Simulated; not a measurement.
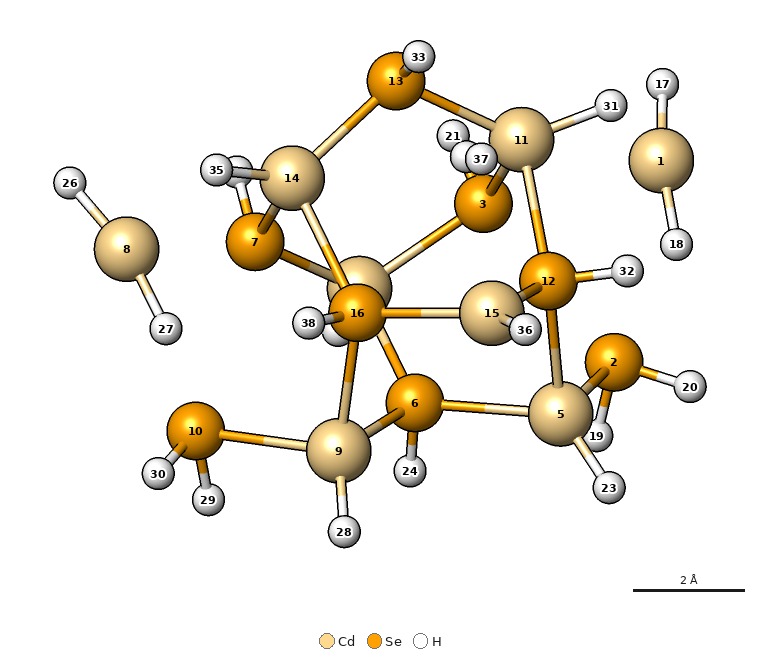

Fig. 1: The input geometry (ball-and-stick view, seen at a tilt; atoms are numbered from 1 in the order of the input). Sticks mark near contacts. Bond lengths as drawn: Cd–H 1.67 to 1.73 Å, Cd–Se 2.64 to 2.94 Å, H–H 0.76 Å and H–Se 1.47 to 1.49 Å.

Run report: Cd8H22Se8, single-point calculation

Cd8H22Se8 (Cd8Se8 wurtzite off sphere), computed with RKS PBE0-D4/def2-TZVP.

The geometry comes from this level: r2SCAN-D4/def2-SVP.

### The program's output
```
Functional definition: PBE0
  name "PBE0"
  cite "Adamo & Barone, J. Chem. Phys. 110, 6158 (1999) doi:10.1063/1.478522"
  cite "Perdew, Burke & Ernzerhof, Phys. Rev. Lett. 77, 3865 (1996) doi:10.1103/PhysRevLett.77.3865"
  parent pbe
  parameter a = 0.25
  parameter kappa = 0.804
  parameter beta = 0.06672455060314922
  exchange = (1 - a)*pbe_x(kappa = kappa, mu = beta*pi^2/3) + a*exact_x
  correlation = pbe_c(beta = beta)
these checks for a lower state are left out or cut short: starts
4564 factors; integrals over basis functions are off by at most 5.5e-1 eV
mean field evaluation 1: about -559614.4684 eV, gradient 3.2e2 eV
mean field evaluation 2: about -559617.3813 eV, gradient 7.3e0 eV
mean field evaluation 4: about -559617.5458 eV, gradient 1.5e-1 eV
mean field evaluation 8: about -559617.5460 eV, gradient 1.4e-5 eV
mean field -559617.54599936 eV, -20565.5654930797 hartree, gradient 1.4e-5 eV, S^2 0.000000; 0 other end points of the search recorded, 0 dependent functions left out
reference -559617.54608744 eV, -20565.5654963167 hartree; 227, 227 occupied and 609, 609 virtual orbitals, 4564 factors
Total energy: -559619.94498812 eV, -20565.6536542906 hartree
Checks for a lower state left out: starts
```

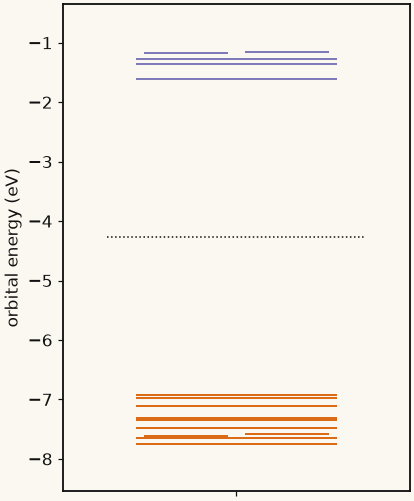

Fig. 2: Orbital energies near the frontier; the dotted line parts filled from empty levels, and levels within 0.02 eV of each other stand side by side. Highest filled −6.93 eV, lowest empty −1.61 eV, 5.32 eV apart.

The run was set up as follows.

### Input file
```yaml
crystal:
  periodic: [false, false, false]
  atoms:
    - {symbol: Cd, position_ang: [2.639715, -4.485078, -1.626112]}
    - {symbol: Se, position_ang: [0.059408, -4.658843, 1.145669]}
    - {symbol: Se, position_ang: [-0.079917, -2.606138, -1.956579]}
    - {symbol: Cd, position_ang: [-2.455009, -1.420246, -1.325415]}
    - {symbol: Cd, position_ang: [0.474301, -2.219319, 2.641794]}
    - {symbol: Se, position_ang: [-1.646311, -0.947634, 1.458553]}
    - {symbol: Se, position_ang: [-2.313058, 1.228275, -1.949893]}
    - {symbol: Cd, position_ang: [-2.557775, 4.529541, -1.606246]}
    - {symbol: Cd, position_ang: [-1.685128, 1.520164, 2.650747]}
    - {symbol: Se, position_ang: [-4.000139, 2.397765, 1.151238]}
    - {symbol: Cd, position_ang: [2.283364, -1.258272, -1.921984]}
    - {symbol: Se, position_ang: [2.204547, -0.873709, 0.952792]}
    - {symbol: Se, position_ang: [1.729822, 1.000306, -3.179423]}
    - {symbol: Cd, position_ang: [0.038253, 2.593795, -1.912836]}
    - {symbol: Cd, position_ang: [2.654422, 1.526700, 2.066934]}
    - {symbol: Se, position_ang: [0.344921, 2.339891, 0.957772]}
    - {symbol: H, position_ang: [2.715147, -5.084991, -3.193452]}
    - {symbol: H, position_ang: [2.568162, -4.264828, 0.066599]}
    - {symbol: H, position_ang: [-1.097620, -4.987141, 2.016775]}
    - {symbol: H, position_ang: [0.963635, -5.413330, 2.027707]}
    - {symbol: H, position_ang: [-0.248606, -2.570941, -3.418601]}
    - {symbol: H, position_ang: [-3.916268, -2.290253, -1.305725]}
    - {symbol: H, position_ang: [0.790934, -2.520472, 4.276039]}
    - {symbol: H, position_ang: [-2.730720, -1.576765, 2.229044]}
    - {symbol: H, position_ang: [-2.360430, 1.064408, -3.412301]}
    - {symbol: H, position_ang: [-3.047608, 4.907880, -3.167500]}
    - {symbol: H, position_ang: [-2.382936, 4.352700, 0.084087]}
    - {symbol: H, position_ang: [-1.786419, 1.942109, 4.285720]}
    - {symbol: H, position_ang: [-4.862554, 1.566206, 2.029095]}
    - {symbol: H, position_ang: [-4.191963, 3.561124, 2.031491]}
    - {symbol: H, position_ang: [3.636392, -2.328984, -2.029203]}
    - {symbol: H, position_ang: [3.435435, -1.598765, 1.303413]}
    - {symbol: H, position_ang: [2.987688, 1.735706, -2.963712]}
    - {symbol: H, position_ang: [3.651038, 2.117939, -0.552190]}
    - {symbol: H, position_ang: [-0.203631, 4.302067, -2.038309]}
    - {symbol: H, position_ang: [3.820570, 2.204687, 3.059643]}
    - {symbol: H, position_ang: [4.228659, 2.444950, -0.179043]}
    - {symbol: H, position_ang: [0.339698, 3.769485, 1.303414]}
basis:
  gaussian: {orbitals: def2-TZVP, fitting: {mean_field: def2-universal-jkfit}, initial_orbitals: start.molden}
hamiltonian: {xc: pbe0, dispersion: d4}
scf: {omitted_lower_state_checks: [starts]}
output: {orbitals: {seedname: orbitals}}
```

Run as:
```bash
dft run in.yaml --threads 4 --pin off --events-out ev --progress --plain --max-ram 66560MiB --backend cuda --devices 0, --max-vram 37GiB
```

### Results in brief

```csv
quantity,value
outcome,converged
total energy,−559619.9450 eV
mean-field energy,−559617.5461 eV
dispersion energy,−2.3989 eV
SCF solution under orbital rotations,stable
HOMO,−6.93 eV
LUMO,−1.61 eV
hardware,"4 CPU threads and a GPU, shared host"
wall time,12 s (CPU time 16 s)
peak memory,1.3 GiB
```

Hardware used: one NVIDIA H100 GPU, with 4 threads of AMD EPYC 7R13. The machine and GPU were shared with other jobs. The program was a development build.
